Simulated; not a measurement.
# Single-point calculation, with input and output: C₃H₅Al

C₃H₅Al, computed with RKS wB97M-V/def2-TZVPP.

The geometry comes from this level: PBE0-D4/def2-TZVP.

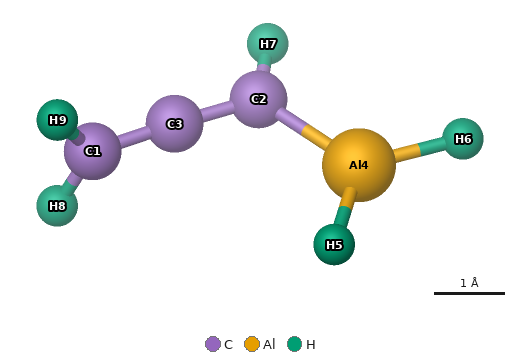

Fig. 1: The structure (ball-and-stick view, seen at a tilt; atoms are numbered from 1 in the order of the input). Sticks mark near contacts. Bond lengths as drawn: Al–C 1.93 Å, Al–H 1.58 to 1.59 Å, C–C 1.30 Å and C–H 1.08 to 1.09 Å.

**Input**
```yaml
crystal:
  periodic: [false, false, false]
  atoms:
    - {symbol: C, position_ang: [-0.307980, -1.361518, 1.255233]}
    - {symbol: C, position_ang: [-0.663465, 0.344368, -0.681418]}
    - {symbol: C, position_ang: [-0.517721, -0.521260, 0.283016]}
    - {symbol: Al, position_ang: [0.837655, 1.501060, -1.071495]}
    - {symbol: H, position_ang: [2.152964, 1.336528, -0.206125]}
    - {symbol: H, position_ang: [0.723209, 2.575838, -2.233552]}
    - {symbol: H, position_ang: [-1.613977, 0.371431, -1.212948]}
    - {symbol: H, position_ang: [0.099246, -2.347829, 1.062998]}
    - {symbol: H, position_ang: [-0.545820, -1.100365, 2.280326]}
basis:
  gaussian: {orbitals: def2-TZVPP}
hamiltonian: {xc: {name: wB97M-V}}
```

Machine: 2 threads of Arm Neoverse V1, 23 GiB of memory available, shared host.

Run as:
```bash
dft run in.yaml --threads 2 --pin off --events-out ev --progress --plain --max-ram 4352MiB
```

**Log**
```
Functional definition: wB97M-V
  name "wB97M-V"
  cite "Mardirossian & Head-Gordon, J. Chem. Phys. 144, 214110 (2016) doi:10.1063/1.4952647"
  cite "Becke, J. Chem. Phys. 107, 8554 (1997) doi:10.1063/1.475007"
  cite "Vydrov & Van Voorhis, J. Chem. Phys. 133, 244103 (2010) doi:10.1063/1.3521275"
  # Of w^i u^j: cxij and so on, Table III.
  parameter omega = 0.3/bohr
  parameter cx = 0.15
  parameter cx01 = 1.007
  parameter cx10 = 0.259
  parameter css00 = 0.443
  parameter css04 = -1.437
  parameter css10 = -4.535
  parameter css20 = -3.390
  parameter css43 = 4.278
  parameter cos00 = 1.000
  parameter cos10 = 1.358
  parameter cos20 = 2.924
  parameter cos21 = -8.812
  parameter cos60 = -1.390
  parameter cos61 = 9.142
  parameter b = 6.0
  parameter c = 0.01
  gx(w, u) = 1 - cx + cx01*u + cx10*w
  gss(w, u) = css00 + css04*u^4 + css10*w + css20*w^2 + css43*w^4*u^3
  gos(w, u) = cos00 + cos10*w + (cos20 + cos21*u)*w^2 + (cos60 + cos61*u)*w^6
  exchange = spin_sum(e_x_unif_sr(omega)*gx(b97_w, b97_u_x)) + cx*exact_x_sr(omega) + exact_x_lr(omega)
  correlation = spin_sum(e_c_pw_mod_same_spin*gss(b97_w, b97_u_same))
      + integral(e_c_pw_mod_opposite_spin*gos(b97_w_opposite, b97_u_opposite)) + vv10(b, c)
1107 factors; their error is unknown
285 factors; integrals over basis functions are off by at most 1.5e-5 eV
mean field evaluation 1: about -9782.6594 eV, gradient 4.1e1 eV
mean field evaluation 2: about -9784.9510 eV, gradient 2.7e1 eV
mean field evaluation 4: about -9786.7118 eV, gradient 1.8e0 eV
mean field evaluation 8: about -9786.7278 eV, gradient 8.0e-2 eV
mean field evaluation 16: about -9786.7254 eV, gradient 6.1e-5 eV
mean field -9786.72540226 eV, -359.6555248525 hartree, gradient 6.1e-5 eV, S^2 0.000000; 0 other end points of the search recorded, 0 dependent functions left out
reference -9786.72545768 eV, -359.6555268890 hartree; 18, 18 occupied and 187, 187 virtual orbitals, 1107 factors
Total energy: -9786.72545768 eV, -359.6555268890 hartree
```

**Key numbers**

| quantity | value |
| --- | --- |
| outcome | converged |
| total energy | −9786.7255 eV |
| SCF solution under orbital rotations | stable |
| wall time | 9 s (CPU time 17 s) |
| peak memory | 0.42 GiB |
